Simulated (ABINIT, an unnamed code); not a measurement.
# Pt (Fm-3m): phonons and their coupling to the electrons, part 3 of 6

Wanted: the coupling constant λ of Pt (Fm-3m) at ambient pressure.

ABINIT 10.8.3; DFT PBE, scalar-relativistic, plane waves, PseudoDojo norm-conserving pseudopotentials.

So far. Step 3 (Relaxation): The volume changes by +3.7 % in this run and stands +3.7 % from the first cell. Step 4 (Ground state): The cell stands at -0.78 GPa: the relaxation ran with a smoothed and higher cutoff, and the difference is a stress of the finite basis. The relaxed cell has a = 3.970 Å (conventional setting).

## 7. Interpolated phonon bands

anaddb transforms the dynamical matrices to force constants and back along the path; points of the mesh come back as solved, but for the sum rule and, in polar crystals, the LO-TO term at Γ; the rest is interpolation.

File anaddb.abi:

```
ddb_filepath "all_DDB"
output_file "anaddb.abo"
outdata_prefix "anaddb"
ifcflag 1
ngqpt 4 4 4
nqshft 1
q1shft 0.0 0.0 0.0
asr 1
chneut 0
dipdip 0
dipquad 0
quadquad 0
enunit 0
eivec 0
nph1l 62
qph1l 
    0.0 0.0 0.0 1.0
    0.05 0.0 0.05 1.0
    0.1 0.0 0.1 1.0
    0.15 0.0 0.15 1.0
    0.2 0.0 0.2 1.0
    0.25 0.0 0.25 1.0
    0.3 0.0 0.3 1.0
    0.35 0.0 0.35 1.0
    0.4 0.0 0.4 1.0
    0.45 0.0 0.45 1.0
    0.5 0.0 0.5 1.0
    0.5125 0.025 0.5125 1.0
    0.525 0.05 0.525 1.0
    0.5375 0.075 0.5375 1.0
    0.55 0.1 0.55 1.0
    0.5625 0.125 0.5625 1.0
    0.575 0.15 0.575 1.0
    0.5875 0.175 0.5875 1.0
    0.6 0.2 0.6 1.0
    0.6125 0.225 0.6125 1.0
    0.625 0.25 0.625 1.0
    0.375 0.375 0.75 1.0
    0.3375 0.3375 0.675 1.0
    0.3 0.3 0.6 1.0
    0.2625 0.2625 0.525 1.0
    0.225 0.225 0.45 1.0
    0.1875 0.1875 0.375 1.0
    0.15 0.15 0.3 1.0
    0.1125 0.1125 0.225 1.0
    0.075 0.075 0.15 1.0
    0.0375 0.0375 0.075 1.0
    0.0 0.0 0.0 1.0
    0.05 0.05 0.05 1.0
    0.1 0.1 0.1 1.0
    0.15 0.15 0.15 1.0
    0.2 0.2 0.2 1.0
    0.25 0.25 0.25 1.0
    0.3 0.3 0.3 1.0
    0.35 0.35 0.35 1.0
    0.4 0.4 0.4 1.0
    0.45 0.45 0.45 1.0
    0.5 0.5 0.5 1.0
    0.5 0.475 0.525 1.0
    0.5 0.45 0.55 1.0
    0.5 0.425 0.575 1.0
    0.5 0.4 0.6 1.0
    0.5 0.375 0.625 1.0
    0.5 0.35 0.65 1.0
    0.5 0.325 0.675 1.0
    0.5 0.3 0.7 1.0
    0.5 0.275 0.725 1.0
    0.5 0.25 0.75 1.0
    0.5 0.225 0.725 1.0
    0.5 0.2 0.7 1.0
    0.5 0.175 0.675 1.0
    0.5 0.15 0.65 1.0
    0.5 0.125 0.625 1.0
    0.5 0.1 0.6 1.0
    0.5 0.075 0.575 1.0
    0.5 0.05 0.55 1.0
    0.5 0.025 0.525 1.0
    0.5 0.0 0.5 1.0
```

File mrgddb.in:

```
all_DDB
merged
8
dfpt_gammao_DDB
dfpt_qo_DS1_DDB
dfpt_qo_DS2_DDB
dfpt_qo_DS3_DDB
dfpt_qo_DS4_DDB
dfpt_qo_DS5_DDB
dfpt_qo_DS6_DDB
dfpt_qo_DS7_DDB
```

Command:

```sh
> mrgddb < mrgddb.in > mrgddb.log
> OMP_NUM_THREADS=1 anaddb anaddb.abi > anaddb.log
```

Numbers of over 12 decimals in the logs are rounded to 6 here.

anaddb.abo, the main output file:

```text
[banners, grids, parts of the stress and lines that vanish by symmetry left out]
-outvars_anaddb: echo values of input variables ----------------------

 Flags :
[...]
Phonon wavevector (reduced coordinates) :  0.00000  0.00000  0.00000
 Phonon energies in Hartree :
[...]
Phonon frequencies in cm-1    :
-  0.000000E+00  0.000000E+00  0.000000E+00
[...]
Phonon wavevector (reduced coordinates) :  0.05000  0.00000  0.05000
 Phonon energies in Hartree :
[...]
Phonon frequencies in cm-1    :
-  1.272781E+01  1.272781E+01  2.941381E+01
[...]
Phonon wavevector (reduced coordinates) :  0.10000  0.00000  0.10000
 Phonon energies in Hartree :
[...]
Phonon frequencies in cm-1    :
-  2.643487E+01  2.643487E+01  5.792551E+01
[...]
Phonon wavevector (reduced coordinates) :  0.15000  0.00000  0.15000
 Phonon energies in Hartree :
[...]
Phonon frequencies in cm-1    :
-  4.159014E+01  4.159014E+01  8.471412E+01
[...]
Phonon wavevector (reduced coordinates) :  0.20000  0.00000  0.20000
 Phonon energies in Hartree :
[...]
Phonon frequencies in cm-1    :
-  5.790294E+01  5.790294E+01  1.090641E+02
  Phonon wavevector (reduced coordinates) :  0.25000  0.00000  0.25000
 Phonon energies in Hartree :
[...]
Phonon frequencies in cm-1    :
-  7.440327E+01  7.440327E+01  1.303453E+02
  Phonon wavevector (reduced coordinates) :  0.30000  0.00000  0.30000
 Phonon energies in Hartree :
[...]
Phonon frequencies in cm-1    :
-  8.976251E+01  8.976251E+01  1.480198E+02
  Phonon wavevector (reduced coordinates) :  0.35000  0.00000  0.35000
 Phonon energies in Hartree :
[...]
Phonon frequencies in cm-1    :
-  1.027002E+02  1.027002E+02  1.617141E+02
  Phonon wavevector (reduced coordinates) :  0.40000  0.00000  0.40000
 Phonon energies in Hartree :
[...]
Phonon frequencies in cm-1    :
-  1.123045E+02  1.123045E+02  1.713050E+02
  Phonon wavevector (reduced coordinates) :  0.45000  0.00000  0.45000
 Phonon energies in Hartree :
[...]
Phonon frequencies in cm-1    :
-  1.181321E+02  1.181321E+02  1.769117E+02
  Phonon wavevector (reduced coordinates) :  0.50000  0.00000  0.50000
 Phonon energies in Hartree :
[...]
Phonon frequencies in cm-1    :
-  1.200745E+02  1.200745E+02  1.787464E+02
  Phonon wavevector (reduced coordinates) :  0.51250  0.02500  0.51250
 Phonon energies in Hartree :
[...]
Phonon frequencies in cm-1    :
-  1.199413E+02  1.201381E+02  1.785130E+02
  Phonon wavevector (reduced coordinates) :  0.52500  0.05000  0.52500
 Phonon energies in Hartree :
[...]
Phonon frequencies in cm-1    :
-  1.195421E+02  1.203422E+02  1.778151E+02
  Phonon wavevector (reduced coordinates) :  0.53750  0.07500  0.53750
 Phonon energies in Hartree :
[...]
Phonon frequencies in cm-1    :
-  1.188778E+02  1.207249E+02  1.766603E+02
[...]
Phonon wavevector (reduced coordinates) :  0.50000  0.17500  0.67500
 Phonon energies in Hartree :
[...]
Phonon frequencies in cm-1    :
-  1.066094E+02  1.321453E+02  1.590074E+02
  Phonon wavevector (reduced coordinates) :  0.50000  0.15000  0.65000
 Phonon energies in Hartree :
[...]
Phonon frequencies in cm-1    :
-  1.091393E+02  1.289268E+02  1.636444E+02
  Phonon wavevector (reduced coordinates) :  0.50000  0.12500  0.62500
 Phonon energies in Hartree :
[...]
Phonon frequencies in cm-1    :
-  1.118549E+02  1.262090E+02  1.678989E+02
  Phonon wavevector (reduced coordinates) :  0.50000  0.10000  0.60000
 Phonon energies in Hartree :
[...]
Phonon frequencies in cm-1    :
-  1.144833E+02  1.239939E+02  1.716130E+02
  Phonon wavevector (reduced coordinates) :  0.50000  0.07500  0.57500
 Phonon energies in Hartree :
[...]
Phonon frequencies in cm-1    :
-  1.167847E+02  1.222769E+02  1.746496E+02
  Phonon wavevector (reduced coordinates) :  0.50000  0.05000  0.55000
 Phonon energies in Hartree :
[...]
Phonon frequencies in cm-1    :
-  1.185665E+02  1.210529E+02  1.768988E+02
  Phonon wavevector (reduced coordinates) :  0.50000  0.02500  0.52500
 Phonon energies in Hartree :
[...]
Phonon frequencies in cm-1    :
-  1.196906E+02  1.203191E+02  1.782805E+02
  Phonon wavevector (reduced coordinates) :  0.50000  0.00000  0.50000
 Phonon energies in Hartree :
[...]
Phonon frequencies in cm-1    :
-  1.200745E+02  1.200745E+02  1.787464E+02
-
```

This step gave:

| Quantity | Value |
| --- | --- |
| lowest frequency on the path | 0 cm⁻¹ |

Anaddb. Phonon branches along the path, in cm⁻¹:

```
    point  branch 1  branch 2  branch 3
        Γ         0         0         0
        X       120       120       179
        U       107       133       157
jump to K       107       133       157
        Γ         0         0         0
        L        88        88       184
        W       103       144       144
        X       120       120       179
```

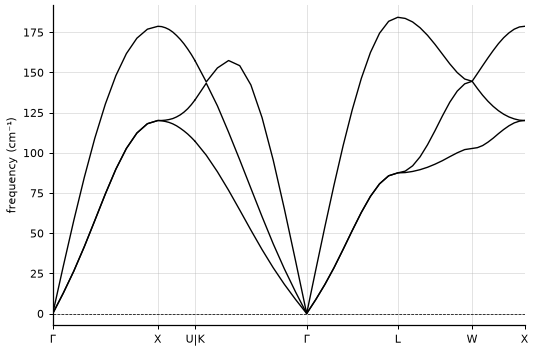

Phonon branches along the path.

All branches are real along the path.

## 8. Density of states

Sums over the zone need many more wavevectors than were solved, so the interpolation is sampled on a dense mesh.

File anaddb.abi:

```
ddb_filepath "all_DDB"
output_file "anaddb.abo"
outdata_prefix "anaddb"
ifcflag 1
ngqpt 4 4 4
nqshft 1
q1shft 0.0 0.0 0.0
asr 1
chneut 0
dipdip 0
dipquad 0
quadquad 0
prtdos 2
ng2qpt 20 20 20
dosdeltae 4.5563e-06
ntemper 11
temperinc 100.0
tempermin 0.0
```

Command:

```sh
> OMP_NUM_THREADS=1 anaddb anaddb.abi > anaddb.log
```

anaddb.abo, the main output file:

```text
[banners, grids, parts of the stress and lines that vanish by symmetry left out]
-outvars_anaddb: echo values of input variables ----------------------

 Flags :
     ifcflag         1
 Miscellaneous information :
         asr         1
      chneut         0
 Interatomic Force Constants Inputs :
      dipdip         0
     dipquad         0
    quadquad         0
      ifcana         0
      ifcout         0
 Description of grid 1 :
        brav         1
       ngqpt         4         4         4
      nqshft         1
      q1shft
                     0.00000000E+00  0.00000000E+00  0.00000000E+00
 Phonon DOS information :
   dosdeltae  4.55630000E-06
    dossmear  4.55633525E-06
 Description of grid 2 (Fourier interp. or BZ sampling):
      ng2qpt        20        20        20
      ngrids         4
      q2shft         0.00000000E+00  0.00000000E+00  0.00000000E+00

================================================================================

 read the DDB information and perform some checks

  ==== Info on the Cryst% object ====
 Real(R)+Recip(G) space primitive vectors, cartesian coordinates (Bohr,Bohr^-1):
 R(1)=  0.0000000  3.7507196  3.7507196  G(1)= -0.1333078  0.1333078  0.1333078
 R(2)=  3.7507196  0.0000000  3.7507196  G(2)=  0.1333078 -0.1333078  0.1333078
 R(3)=  3.7507196  3.7507196  0.0000000  G(3)=  0.1333078  0.1333078 -0.1333078
 Unit cell volume ucvol=  1.0552948E+02 bohr^3
 Angles (23,13,12)=  6.00000000E+01  6.00000000E+01  6.00000000E+01 degrees
 Time-reversal symmetry is present
 Reduced atomic positions [iatom, xred, symbol]:
    1)    0.0000000  0.0000000  0.0000000  Pt

 DDB file with 8 blocks has been read.

================================================================================

 Calculation of the interatomic forces

       Homogeneous q point set in the B.Z.
 Grid q points  :       64
  1)   0.00000000E+00  0.00000000E+00  0.00000000E+00
  2)   2.50000000E-01  0.00000000E+00  0.00000000E+00
  3)   5.00000000E-01  0.00000000E+00  0.00000000E+00
  4)  -2.50000000E-01  0.00000000E+00  0.00000000E+00
  5)   0.00000000E+00  2.50000000E-01  0.00000000E+00
  6)   2.50000000E-01  2.50000000E-01  0.00000000E+00
  7)   5.00000000E-01  2.50000000E-01  0.00000000E+00
  8)  -2.50000000E-01  2.50000000E-01  0.00000000E+00
  9)   0.00000000E+00  5.00000000E-01  0.00000000E+00
 10)   2.50000000E-01  5.00000000E-01  0.00000000E+00
 11)   5.00000000E-01  5.00000000E-01  0.00000000E+00
 12)  -2.50000000E-01  5.00000000E-01  0.00000000E+00
 13)   0.00000000E+00 -2.50000000E-01  0.00000000E+00
 14)   2.50000000E-01 -2.50000000E-01  0.00000000E+00
[...]
58)   2.50000000E-01  5.00000000E-01 -2.50000000E-01
 59)   5.00000000E-01  5.00000000E-01 -2.50000000E-01
 60)  -2.50000000E-01  5.00000000E-01 -2.50000000E-01
 61)   0.00000000E+00 -2.50000000E-01 -2.50000000E-01
 62)   2.50000000E-01 -2.50000000E-01 -2.50000000E-01
 63)   5.00000000E-01 -2.50000000E-01 -2.50000000E-01
 64)  -2.50000000E-01 -2.50000000E-01 -2.50000000E-01

 The interatomic forces have been obtained

================================================================================

 Calculation of phonon density of states

 Average speed of sound partial sums:     0.9649158559E-03 (at units)
-                                   =           2.1109 [km/s]

 Debye frequency from partial sums:     0.7958816722E-03 (Ha)
-                                 =     0.5236649841E+01 (THz)
-Debye temperature from partial sums:     0.2513195548E+03 (K)

 Average speed of sound:     0.7787459193E-03 (at units)
-                      =           1.7037 [km/s]

 Debye frequency from DOS:     0.6423250283E-03 (Ha)
-                        =     0.4226295660E+01 (THz)
-Debye temperature from DOS:     0.2028302017E+03 (K)

-
```

Numbers from this step:

```yaml
share_of_modes_beyond_3i_cm_minus1_on_the_dense_interpolated_mesh: 0
zero_point_energy_per_atom: 21 meV
heat_capacity_at_300_k: 24.28 J/(mol atoms K)
vibrational_entropy_at_300_k: 42.30 J/(mol atoms K)
```

The phonon density of states has structure finer than the step of the table below, so its rows give means over 20 cm⁻¹, whole bins alone (the curve runs from -30 to 214 cm⁻¹). Peaks (cm⁻¹: height): 88.0: 0.0409, 165.0: 0.0431.

Tetrahedra. Table of phonon density of states by wavenumber; means over each step:

```
wavenumber (cm⁻¹)  phonon density of states (1/cm⁻¹/cell)
              -20                                       0
                0                                  4.3e-5
               20                                 0.00176
               40                                 0.00547
               60                                  0.0111
               80                                  0.0249
              100                                  0.0354
              120                                  0.0215
              140                                  0.0105
              160                                  0.0323
              180                                 0.00699
              200                                       0
```

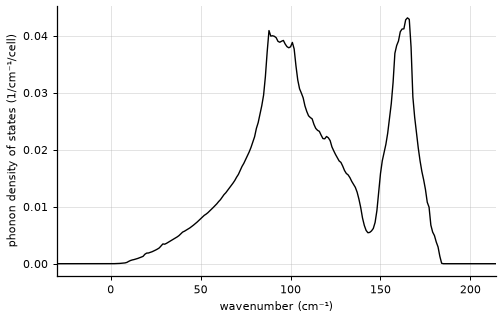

Phonon density of states against wavenumber.

Harmonic thermodynamic functions per atom, summed over the density of states scaled to three modes an atom; melting is ignored. Thermodynamic functions:

```
T (K)  F_vib (meV/atom)  S (J/mol-atom/K)  C_V (J/mol-atom/K)
    0                21                 0                   0
   50             20.01             6.172               11.64
  100             13.83             17.34               19.87
  200            -12.74             32.59               23.49
  300            -51.86              42.3               24.28
  400            -99.51             49.33               24.57
  500            -153.6             54.82                24.7
  600            -212.8             59.34               24.77
  700            -276.3             63.16               24.82
  800            -343.6             66.47               24.85
  900              -414              69.4               24.87
 1000            -487.3             72.02               24.88
```

At 300 K the heat capacity has reached 97 % of the Dulong-Petit value.

## 9. Levels on a dense mesh

The coupling is a sum over pairs of states at the Fermi level and needs a much denser mesh than the density does.

File nscf.abi:

```
# bands on a dense mesh
iscf -2
getden_filepath "gso_DEN"
tolwfr 1.0d-16
nbdbuf 2
prtwf 1

# basis, mesh and filling
ecut 38.0
ngkpt 24 24 24
nshiftk 1
shiftk 0.0 0.0 0.0
istwfk *1
occopt 7
tsmear 0.01
nband 15
nstep 100
diemac 1000000.0
prtebands 0
prtgsr 0

# cell and atoms
acell 5.304318594 5.304318594 5.304318594
rprim 
    0.0 0.7071067812 0.7071067812
    0.7071067812 0.0 0.7071067812
    0.7071067812 0.7071067812 0.0
ntypat 1
znucl 78
natom 1
typat 1
xred 
    0.0 0.0 0.0
pp_dirpath "./pseudo"
pseudos "Pt.upf"
```

Command:

```sh
> OMP_NUM_THREADS=1 mpirun -n 8 abinit nscf.abi > nscf.log
```

nscf.abo, the main output file:

```text
[banners, grids, parts of the stress and lines that vanish by symmetry left out]
- input  file    -> nscf.abi
- output file    -> nscf.abo
- root for input  files -> nscfi
[...]
Symmetries : space group Fm -3 m (#225); Bravais cF (face-center cubic)
[...]
mpw =        1243          nfft =       27000          nkpt =         413
[...]
== DATASET  1 ==================================================================
[...]
cutoff_energies: {ecut:  38.0, pawecutdg:  -1.0, }
[...]
-outvars: echo values of variables after computation
            acell      5.3043185940E+00  5.3043185940E+00  5.3043185940E+00 Bohr
================================================================================
```

(Continued in part 4 of 6.)

[Host names and launcher messages were left out of these logs when they were recorded.]

[Logs are printed without paths, hosts, clocks, repeated set-up lines and the standing remarks that a program may print on its own settings, such as how far it seeks lower states.]

[Hosts, paths, dates, database ids (printed as entryN), source tags and the programs' standing remarks are cut or masked in the printed files.]
